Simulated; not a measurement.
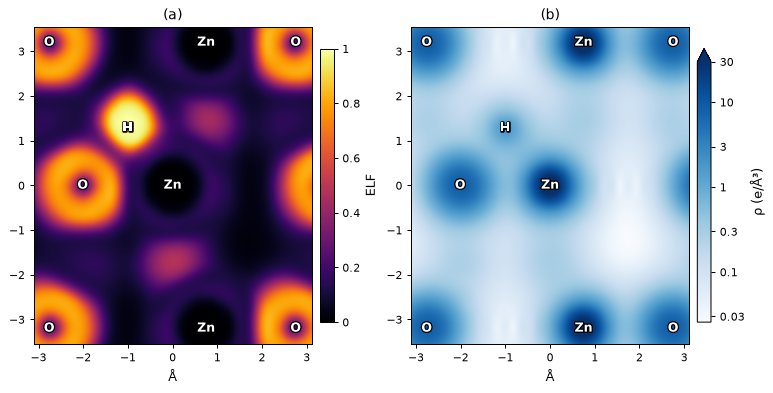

Figure. Zn4HO4 (distorted or defective cell). (a) electron localisation function; (b) valence electron density on the (011) plane of the calculation cell.

Not relaxed (largest force 1.3 eV/Å); computed pressure about 5 GPa in this cell; computed without spin polarisation; PAW files of the earlier set (soft_1).

These are results of DFT PBEsol, scalar-relativistic, plane waves, PAW, not measurements.

The density is the valence pseudo-density of a PAW calculation; it isn't the true density close to the nuclei.

### Interpret the plot.

- The plane passes through Zn, O and H nuclei.
- Zn–H (1.63 Å): ρ is about 0.76 e/Å³ halfway; the ELF climbs to about 1 towards the hydrogen.
- Zn–O (2.01 Å): ρ is about 0.57 e/Å³ halfway; the ELF peaks at about 0.80 in the valence shell of O, 0.6 Å from its nucleus, and is about 0.20 at the midpoint: no localised pair shows between them.
- Between the atoms the lowest density in this plane is 0.03 e/Å³.

Time and hardware: the PBEsol single point behind this (9 atoms in its input) took 28 s of wall time on 4 threads of Arm Neoverse N1, with a peak memory of 0.52 GiB. The host was shared, so the time is rough. The program was a development build.
